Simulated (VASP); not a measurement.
# SrVO3: convergence with the plane-wave cutoff and precision settings, part 2 of 3

How sensitive are energy and pressure of SrVO3 to the plane-wave cutoff and precision settings? The series runs use LDA. The start is a cell from a database of measured crystal structures.

VASP 6.6.1; LDA, spin-polarised from a ferromagnetic start (one magnetic atom a cell); plane waves and PAW (Sr_sv, V_sv, O).

Still holding for the runs below: Oxides and halides of V are often magnetic insulators, and a metal at this level, without U or exact exchange, may be an artefact.

So far. Step 5 (Plane-wave cutoff: ENCUT = 400): Against the run before the energy moves by +2.82 meV an atom and the pressure by +8.24 GPa, after 16 cycles in 26 s.

### 6. Plane-wave cutoff: ENCUT = 460

Input file INCAR:

```
SYSTEM = SrVO3
PREC = Accurate
ENCUT = 460
EDIFF = 1E-06
NELM = 100
ISMEAR = -1
SIGMA = 0.05
LREAL = .FALSE.
ALGO = Normal
GGA = CA
NBANDS = 31
ISPIN = 2
MAGMOM = 0 2 0 0 0
LASPH = .TRUE.
LMAXMIX = 4
LORBIT = 11
LWAVE = .FALSE.
LCHARG = .FALSE.
KPAR = 4
ISIF = 2
```

Input file POSCAR:

```
SrVO3
1.0
    3.8409000000      0.0000000000      0.0000000000
    0.0000000000      3.8409000000      0.0000000000
    0.0000000000      0.0000000000      3.8409000000
Sr V O
1 1 3
Direct
    0.5000000000      0.5000000000      0.5000000000
    0.0000000000      0.0000000000      0.0000000000
    0.5000000000      0.0000000000      0.0000000000
    0.0000000000      0.5000000000      0.0000000000
    0.0000000000      0.0000000000      0.5000000000
```

Input file KPOINTS:

```
Automatic mesh
0
Gamma
7 7 7
0 0 0
```

Potentials, in the order of the species: Sr_sv, V_sv and O (PBE family, release 64).

The run is started by

```
mpirun -np 4 vasp_std
```

The program printed:

```text
[... set-up lines as in an earlier step ...]
 entering main loop
       N       E                     dE             d eps       ncg     rms          rms(c)
DAV:   1     0.347144649642E+03    0.34714E+03   -0.19810E+04  2480   0.125E+03
DAV:   2    -0.313860980252E+02   -0.37853E+03   -0.36412E+03  2997   0.375E+02
DAV:   3    -0.528002414020E+02   -0.21414E+02   -0.21231E+02  3216   0.930E+01
DAV:   4    -0.533559887023E+02   -0.55575E+00   -0.55412E+00  3572   0.110E+01
[...]
DAV:  14    -0.437968974104E+02    0.28104E-04   -0.53839E-05  2884   0.666E-02    0.293E-02
DAV:  15    -0.437968886714E+02    0.87390E-05   -0.24603E-05  2618   0.427E-02    0.598E-03
DAV:  16    -0.437968889780E+02   -0.30656E-06   -0.17082E-06  2109   0.767E-03
   1 F= -.43796889E+02 E0= -.43791067E+02  d E =-.116444E-01  mag=     0.0001
```

Run time: 26 s. Hardware: 4 MPI ranks of AMD EPYC 7R43, shared host; peak memory 0.58 GiB; 82 s of CPU time.

Parts of OUTCAR (step 6):

```text
  Total       -3.7074886     -3.7074886     -3.7074886      0.0000000      0.0000000     -0.0000000
  in kB     -104.8314037   -104.8314037   -104.8314037      0.0000000      0.0000000     -0.0000000
  external PRESSURE =    -104.8314037 kB  Pullay stress =       0.0000000 kB

  FREE ENERGIE OF THE ION-ELECTRON SYSTEM (eV)
  ---------------------------------------------------
  free  energy   TOTEN  =       -43.7968889780 eV

  energy  without entropy=      -43.7852445369  energy(sigma->0) =      -43.79106676

[... 3 parts as in an earlier step ...]

[... 2 further parts left out ...]
[key lines of the parts left out:]
E-fermi :   5.7874
```

Against the run before the energy moves by +4.44 meV an atom and the pressure by +5.01 GPa, after 16 cycles in 26 s.

### 7. Plane-wave cutoff: ENCUT = 520

INCAR, as its differences from that of step 6:

```diff
@@ -2,3 +2,3 @@
 PREC = Accurate
-ENCUT = 460
+ENCUT = 520
 EDIFF = 1E-06
```

POSCAR is that of step 6.

KPOINTS is that of step 6.

The run is started by

```
mpirun -np 4 vasp_std
```

The program printed:

```text
[... set-up lines as in an earlier step ...]
 entering main loop
       N       E                     dE             d eps       ncg     rms          rms(c)
DAV:   1     0.370633696528E+03    0.37063E+03   -0.21301E+04  2480   0.136E+03
DAV:   2    -0.301481065131E+02   -0.40078E+03   -0.38519E+03  2911   0.395E+02
DAV:   3    -0.527293286038E+02   -0.22581E+02   -0.22383E+02  3187   0.971E+01
DAV:   4    -0.533640387545E+02   -0.63471E+00   -0.63260E+00  3525   0.117E+01
[...]
DAV:  14    -0.437928182023E+02    0.29302E-04   -0.55392E-05  2898   0.682E-02    0.298E-02
DAV:  15    -0.437928095877E+02    0.86146E-05   -0.24409E-05  2597   0.426E-02    0.606E-03
DAV:  16    -0.437928098966E+02   -0.30889E-06   -0.16889E-06  2136   0.781E-03
   1 F= -.43792810E+02 E0= -.43786989E+02  d E =-.116427E-01  mag=     0.0001
```

Run time: 30 s. Hardware: 4 MPI ranks; peak memory 0.65 GiB.

OUTCAR, selected parts (step 7):

```text
  Total       -3.3034409     -3.3034409     -3.3034409      0.0000000     -0.0000000      0.0000000
  in kB      -93.4067202    -93.4067202    -93.4067202      0.0000000     -0.0000000      0.0000000
  external PRESSURE =     -93.4067202 kB  Pullay stress =       0.0000000 kB

 POSITION                                       TOTAL-FORCE (eV/Angst)
 -----------------------------------------------------------------------------------
      1.92045      1.92045      1.92045         0.000000      0.000000      0.000000
      0.00000      0.00000      0.00000         0.000000      0.000000      0.000000
      1.92045      0.00000      0.00000         0.000000      0.000000      0.000000
      0.00000      1.92045      0.00000         0.000000      0.000000      0.000000
      0.00000      0.00000      1.92045         0.000000      0.000000      0.000000
 -----------------------------------------------------------------------------------
    total drift:                                0.000000     -0.000000      0.000000

  FREE ENERGIE OF THE ION-ELECTRON SYSTEM (eV)
  ---------------------------------------------------
  free  energy   TOTEN  =       -43.7928098966 eV

  energy  without entropy=      -43.7811671620  energy(sigma->0) =      -43.78698853

 magnetization (x)
# of ion       s       p       d       tot
------------------------------------------
    1        0.000  -0.000   0.000   0.000
    2        0.000   0.000   0.000   0.000
    3        0.000  -0.000   0.000  -0.000
    4        0.000  -0.000   0.000  -0.000
    5        0.000  -0.000   0.000  -0.000
--------------------------------------------------
tot          0.000  -0.000   0.000   0.000

[... 1 part as in an earlier step ...]

[... 2 further parts left out ...]
[key lines of the parts left out:]
E-fermi :   5.7886
```

Against the run before the energy moves by +0.82 meV an atom and the pressure by +1.14 GPa, after 16 cycles in 30 s.

### 8. Plane-wave cutoff: ENCUT = 640

INCAR, as its differences from that of step 7:

```diff
@@ -2,3 +2,3 @@
 PREC = Accurate
-ENCUT = 520
+ENCUT = 640
 EDIFF = 1E-06
```

POSCAR is that of step 7.

KPOINTS is that of step 7.

The run is started by

```
mpirun -np 4 vasp_std
```

The program printed:

```text
[... set-up lines as in an earlier step ...]
 entering main loop
       N       E                     dE             d eps       ncg     rms          rms(c)
DAV:   1     0.421089160846E+03    0.42109E+03   -0.23847E+04  2480   0.159E+03
DAV:   2    -0.256471001078E+02   -0.44674E+03   -0.42825E+03  2895   0.434E+02
DAV:   3    -0.524570807060E+02   -0.26810E+02   -0.26519E+02  3149   0.110E+02
DAV:   4    -0.533619553237E+02   -0.90487E+00   -0.90228E+00  3546   0.141E+01
[...]
DAV:  14    -0.437982503604E+02    0.28803E-04   -0.54797E-05  2905   0.680E-02    0.293E-02
DAV:  15    -0.437982418860E+02    0.84744E-05   -0.24111E-05  2575   0.426E-02    0.593E-03
DAV:  16    -0.437982421982E+02   -0.31220E-06   -0.17053E-06  2158   0.789E-03
   1 F= -.43798242E+02 E0= -.43792421E+02  d E =-.116434E-01  mag=     0.0001
```

Run time: 33 s. Hardware: 4 MPI ranks; peak memory 0.75 GiB.

From OUTCAR (step 8):

```text
  Total       -3.3748508     -3.3748508     -3.3748508      0.0000000      0.0000000     -0.0000000
  in kB      -95.4258777    -95.4258777    -95.4258777      0.0000000      0.0000000     -0.0000000
  external PRESSURE =     -95.4258777 kB  Pullay stress =       0.0000000 kB

  FREE ENERGIE OF THE ION-ELECTRON SYSTEM (eV)
  ---------------------------------------------------
  free  energy   TOTEN  =       -43.7982421982 eV

  energy  without entropy=      -43.7865988260  energy(sigma->0) =      -43.79242051

[... 3 parts as in an earlier step ...]

[... 2 further parts left out ...]
[key lines of the parts left out:]
E-fermi :   5.7870
```

Against the run before the energy moves by -1.09 meV an atom and the pressure by -0.20 GPa, after 16 cycles in 33 s.

### 9. Plane-wave cutoff: ENCUT = 800

INCAR, as its differences from that of step 8:

```diff
@@ -2,3 +2,3 @@
 PREC = Accurate
-ENCUT = 640
+ENCUT = 800
 EDIFF = 1E-06
```

POSCAR is that of step 8.

KPOINTS is that of step 8.

The run is started by

```
mpirun -np 4 vasp_std
```

The program printed:

```text
[... set-up lines as in an earlier step ...]
 entering main loop
       N       E                     dE             d eps       ncg     rms          rms(c)
DAV:   1     0.472001233813E+03    0.47200E+03   -0.27121E+04  2480   0.188E+03
DAV:   2    -0.209322068648E+02   -0.49293E+03   -0.47032E+03  2788   0.475E+02
DAV:   3    -0.522013235542E+02   -0.31269E+02   -0.30879E+02  2999   0.123E+02
DAV:   4    -0.533641571986E+02   -0.11628E+01   -0.11583E+01  3678   0.165E+01
[...]
DAV:  14    -0.438010959334E+02    0.28117E-04   -0.51020E-05  2890   0.654E-02    0.315E-02
DAV:  15    -0.438010861526E+02    0.97808E-05   -0.26203E-05  2572   0.449E-02    0.595E-03
DAV:  16    -0.438010864741E+02   -0.32147E-06   -0.19922E-06  2235   0.852E-03
   1 F= -.43801086E+02 E0= -.43795264E+02  d E =-.116444E-01  mag=     0.0001
```

The job ended after 52 s (4 MPI ranks; peak memory 0.9 GiB; 2.7 min of CPU time).

Parts of OUTCAR (step 9):

```text
  Total       -3.2937276     -3.2937276     -3.2937276     -0.0000000      0.0000000     -0.0000000
  in kB      -93.1320706    -93.1320706    -93.1320706     -0.0000000      0.0000000     -0.0000000
  external PRESSURE =     -93.1320706 kB  Pullay stress =       0.0000000 kB

  FREE ENERGIE OF THE ION-ELECTRON SYSTEM (eV)
  ---------------------------------------------------
  free  energy   TOTEN  =       -43.8010864741 eV

  energy  without entropy=      -43.7894421192  energy(sigma->0) =      -43.79526430

 magnetization (x)
# of ion       s       p       d       tot
------------------------------------------
    1        0.000  -0.000   0.000   0.000
    2        0.000   0.000   0.000   0.000
    3       -0.000  -0.000   0.000  -0.000
    4       -0.000  -0.000   0.000  -0.000
    5       -0.000  -0.000   0.000  -0.000
--------------------------------------------------
tot          0.000  -0.000   0.000   0.000

[... 2 parts as in an earlier step ...]

[... 2 further parts left out ...]
[key lines of the parts left out:]
E-fermi :   5.7858
```

Against the run before the energy moves by -0.57 meV an atom and the pressure by +0.23 GPa, after 16 cycles in 52 s.

### 10. The plane-wave cutoff series as a table

This step: convergence of LDA results with the cutoff; plane waves and PAW (VASP 6.6.1).

Derived from the runs above.

Differences are taken from the run with ENCUT = 800. Results of the series, by row:

| setting | status | energy less the reference (meV/atom) | pressure (GPa) | moment (μB) | SCF cycles | wall time (s) |
| --- | --- | --- | --- | --- | --- | --- |
| ENCUT = 240 | converged | -104.7 | -118.8 | 0 | 16 | 9.8 |
| ENCUT = 300 | converged | -39.41 | -51.77 | -1.00e-4 | 17 | 15.4 |
| ENCUT = 360 | converged | -6.422 | -23.73 | 1.00e-4 | 16 | 17 |
| ENCUT = 400 | converged | -3.6 | -15.49 | 1.00e-4 | 16 | 26 |
| ENCUT = 460 | converged | 0.8395 | -10.48 | 1.00e-4 | 16 | 26 |
| ENCUT = 520 | converged | 1.655 | -9.341 | 1.00e-4 | 16 | 30 |
| ENCUT = 640 | converged | 0.5688 | -9.543 | 1.00e-4 | 16 | 33 |
| ENCUT = 800 | converged | 0 | -9.313 | 1.00e-4 | 16 | 52 |

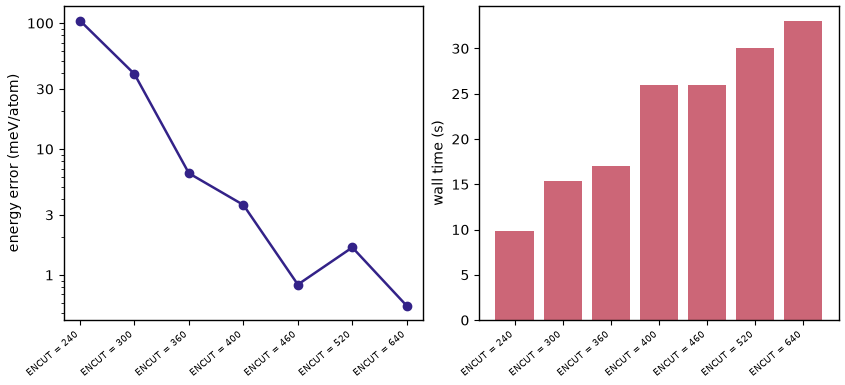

The energy error in size, against the reference run (errors under 0.01 are drawn at 0.01), and the wall time by setting.

### 11. Precision settings: PREC = Low

This step: LDA, spin-polarised from a ferromagnetic start (one magnetic atom a cell); plane waves and PAW (Sr_sv, V_sv, O) (VASP 6.6.1).

PREC sets the FFT grids, and LREAL, ADDGRID and LASPH trade speed for accuracy.

INCAR, as its differences from that of step 9:

```diff
@@ -1,4 +1,4 @@
 SYSTEM = SrVO3
-PREC = Accurate
-ENCUT = 800
+PREC = Low
+ENCUT = 520
 EDIFF = 1E-06
```

POSCAR is that of step 9.

KPOINTS is that of step 9.

The run is started by

```
mpirun -np 4 vasp_std
```

The program printed:

```text
[... set-up lines as in an earlier step ...]
 entering main loop
       N       E                     dE             d eps       ncg     rms          rms(c)
DAV:   1     0.370627206850E+03    0.37063E+03   -0.21301E+04  2480   0.136E+03
DAV:   2    -0.301568638671E+02   -0.40078E+03   -0.38519E+03  2911   0.395E+02
DAV:   3    -0.527380373201E+02   -0.22581E+02   -0.22383E+02  3187   0.971E+01
DAV:   4    -0.533727257097E+02   -0.63469E+00   -0.63258E+00  3525   0.117E+01
DAV:   5    -0.533864767082E+02   -0.13751E-01   -0.13750E-01  3022   0.130E+00    0.407E+01
DAV:   6    -0.454862127898E+02    0.79003E+01   -0.45397E+01  2560   0.606E+01    0.190E+01
DAV:   7    -0.445478932821E+02    0.93832E+00   -0.19434E+01  2496   0.399E+01    0.189E+01
DAV:   8    -0.438089057520E+02    0.73899E+00   -0.20617E+00  2664   0.127E+01    0.513E+00
DAV:   9    -0.438346633235E+02   -0.25758E-01   -0.25045E-01  3323   0.375E+00    0.222E+00
DAV:  10    -0.438014223497E+02    0.33241E-01   -0.88647E-02  2641   0.279E+00    0.511E-01
DAV:  11    -0.437997317386E+02    0.16906E-02   -0.71032E-03  2855   0.656E-01    0.203E-01
DAV:  12    -0.437996653479E+02    0.66391E-04   -0.16043E-03  2915   0.248E-01    0.866E-02
DAV:  13    -0.437996929409E+02   -0.27593E-04   -0.29390E-04  3119   0.127E-01    0.638E-02
DAV:  14    -0.437996637015E+02    0.29239E-04   -0.55275E-05  2905   0.681E-02    0.298E-02
DAV:  15    -0.437996550694E+02    0.86321E-05   -0.24455E-05  2597   0.427E-02    0.607E-03
DAV:  16    -0.437996553780E+02   -0.30861E-06   -0.16900E-06  2115   0.781E-03
   1 F= -.43799655E+02 E0= -.43793834E+02  d E =-.116426E-01  mag=     0.0001
```

Run time: 21 s. Hardware: 4 MPI ranks; peak memory 0.44 GiB.

Parts of OUTCAR (step 11):

```text
   ENCUT  =  520.0 eV  38.22 Ry    6.18 a.u.   7.14  7.14  7.14*2*pi/ulx,y,z

   NELECT =      41.0000    total number of electrons

 E-fermi :   5.7890

 spin component 1
 k-point     1 :       0.0000    0.0000    0.0000
  band No.  band energies     occupation
    ...
     19       3.5018      1.00000
     20       3.5018      1.00000
     21       4.8999      1.00000
     22       4.8999      1.00000
     23       4.8999      1.00000
     24       7.1846      0.00000
     25       7.1846      0.00000
     26       9.2992      0.00000
     27       9.2992      0.00000
     28      10.4549      0.00000
    ...

 k-point     2 :       0.1429    0.0000    0.0000
  band No.  band energies     occupation
    ...
     19       3.3437      1.00000
     20       3.3437      1.00000
     21       4.9238      1.00000
     22       5.4121      0.99947
     23       5.4121      0.99947
     24       7.1908      0.00000
     25       7.8154      0.00000
     26       9.6558      0.00000
     27       9.6827      0.00000
     28      10.9408      0.00000
    ...

  Total       -3.2814821     -3.2814821     -3.2814821      0.0000000     -0.0000000      0.0000000
  in kB      -92.7858231    -92.7858231    -92.7858231      0.0000000     -0.0000000      0.0000000
  external PRESSURE =     -92.7858231 kB  Pullay stress =       0.0000000 kB

  FREE ENERGIE OF THE ION-ELECTRON SYSTEM (eV)
  ---------------------------------------------------
  free  energy   TOTEN  =       -43.7996553780 eV

  energy  without entropy=      -43.7880127987  energy(sigma->0) =      -43.79383409

[... 8 parts as in an earlier step ...]

[... 15 further parts left out ...]
```

Numbers from this step:

| Property | Result |
| --- | --- |
| energy at zero smearing | -43.79 eV |
| Fermi energy | 5.789 eV |
| pressure | -9.279 GPa |

The series starts at -8.7588 eV an atom and -9.28 GPa, after 16 cycles in 21 s.

### 12. Precision settings: PREC = Medium

INCAR, as its differences from that of step 11:

```diff
@@ -1,3 +1,3 @@
 SYSTEM = SrVO3
-PREC = Low
+PREC = Medium
 ENCUT = 520
```

POSCAR is that of step 11.

KPOINTS is that of step 11.

The run is started by

```
mpirun -np 4 vasp_std
```

The program printed:

```text
[... set-up lines as in an earlier step ...]
 entering main loop
       N       E                     dE             d eps       ncg     rms          rms(c)
DAV:   1     0.370633991272E+03    0.37063E+03   -0.21301E+04  2480   0.136E+03
DAV:   2    -0.301482012435E+02   -0.40078E+03   -0.38519E+03  2911   0.395E+02
DAV:   3    -0.527294489349E+02   -0.22581E+02   -0.22383E+02  3187   0.971E+01
DAV:   4    -0.533641501687E+02   -0.63470E+00   -0.63259E+00  3525   0.117E+01
[...]
DAV:  14    -0.437928369428E+02    0.29298E-04   -0.55389E-05  2898   0.682E-02    0.298E-02
DAV:  15    -0.437928283277E+02    0.86152E-05   -0.24413E-05  2597   0.426E-02    0.607E-03
DAV:  16    -0.437928286363E+02   -0.30861E-06   -0.16889E-06  2136   0.781E-03
   1 F= -.43792829E+02 E0= -.43787007E+02  d E =-.116428E-01  mag=     0.0001
```

Wall time 19 s (4 MPI ranks); peak memory 0.52 GiB.

Parts of OUTCAR (step 12):

```text
  Total       -3.3023707     -3.3023707     -3.3023707      0.0000000      0.0000000     -0.0000000
  in kB      -93.3764611    -93.3764611    -93.3764611      0.0000000      0.0000000     -0.0000000
  external PRESSURE =     -93.3764611 kB  Pullay stress =       0.0000000 kB

 POSITION                                       TOTAL-FORCE (eV/Angst)
 -----------------------------------------------------------------------------------
      1.92045      1.92045      1.92045         0.000000      0.000000      0.000000
      0.00000      0.00000      0.00000         0.000000      0.000000      0.000000
      1.92045      0.00000      0.00000         0.000000      0.000000      0.000000
      0.00000      1.92045      0.00000         0.000000      0.000000      0.000000
      0.00000      0.00000      1.92045         0.000000      0.000000      0.000000
 -----------------------------------------------------------------------------------
    total drift:                                0.000000     -0.000000     -0.000000

  FREE ENERGIE OF THE ION-ELECTRON SYSTEM (eV)
  ---------------------------------------------------
  free  energy   TOTEN  =       -43.7928286363 eV

  energy  without entropy=      -43.7811857968  energy(sigma->0) =      -43.78700722

[... 3 parts as in an earlier step ...]

[... 1 further part left out ...]
[key lines of the parts left out:]
E-fermi :   5.7885
```

Against the first of the series the energy moves by +1.37 meV an atom and the pressure by -0.06 GPa, after 16 cycles in 19 s.

### 13. Precision settings: PREC = Normal

INCAR, as its differences from that of step 12:

```diff
@@ -1,3 +1,3 @@
 SYSTEM = SrVO3
-PREC = Medium
+PREC = Normal
 ENCUT = 520
```

POSCAR is that of step 12.

KPOINTS is that of step 12.

The run is started by

```
mpirun -np 4 vasp_std
```

The program printed:

```text
[... set-up lines as in an earlier step ...]
 entering main loop
       N       E                     dE             d eps       ncg     rms          rms(c)
DAV:   1     0.370633836542E+03    0.37063E+03   -0.21301E+04  2480   0.136E+03
DAV:   2    -0.301480389534E+02   -0.40078E+03   -0.38519E+03  2911   0.395E+02
DAV:   3    -0.527292746221E+02   -0.22581E+02   -0.22383E+02  3187   0.971E+01
DAV:   4    -0.533639848973E+02   -0.63471E+00   -0.63260E+00  3525   0.117E+01
[...]
DAV:  14    -0.437928196369E+02    0.29301E-04   -0.55389E-05  2898   0.682E-02    0.298E-02
DAV:  15    -0.437928110238E+02    0.86131E-05   -0.24408E-05  2597   0.426E-02    0.606E-03
DAV:  16    -0.437928113319E+02   -0.30810E-06   -0.16888E-06  2136   0.781E-03
   1 F= -.43792811E+02 E0= -.43786990E+02  d E =-.116427E-01  mag=     0.0001
```

Wall time 18 s (4 MPI ranks); peak memory 0.56 GiB.

OUTCAR, selected parts (step 13):

```text
  Total       -3.3032136     -3.3032136     -3.3032136      0.0000000     -0.0000000      0.0000000
  in kB      -93.4002921    -93.4002921    -93.4002921      0.0000000     -0.0000000      0.0000000
  external PRESSURE =     -93.4002921 kB  Pullay stress =       0.0000000 kB

  FREE ENERGIE OF THE ION-ELECTRON SYSTEM (eV)
  ---------------------------------------------------
  free  energy   TOTEN  =       -43.7928113319 eV

  energy  without entropy=      -43.7811685994  energy(sigma->0) =      -43.78698997

[... 4 parts as in an earlier step ...]

[... 1 further part left out ...]
[key lines of the parts left out:]
E-fermi :   5.7886
```

Against the first of the series the energy moves by +1.37 meV an atom and the pressure by -0.06 GPa, after 16 cycles in 18 s.

[end of part 2 of 3]

[Lines on the potential files, build, host, timing and source positions are cut from VASP's logs without a mark.]

[Logs are printed without paths, hosts, clocks, repeated set-up lines and the standing remarks that a program may print on its own settings, such as how far it seeks lower states.]

[Hosts, paths, dates, database ids (printed as entryN), source tags and the programs' standing remarks are cut or masked in the printed files.]

[A measured line is paired with the nearest computed mode of its activity, which favours agreement.]

[In band tables of VASP the shares of atoms and orbitals are scaled to a sum of 1 inside the atoms' spheres.]
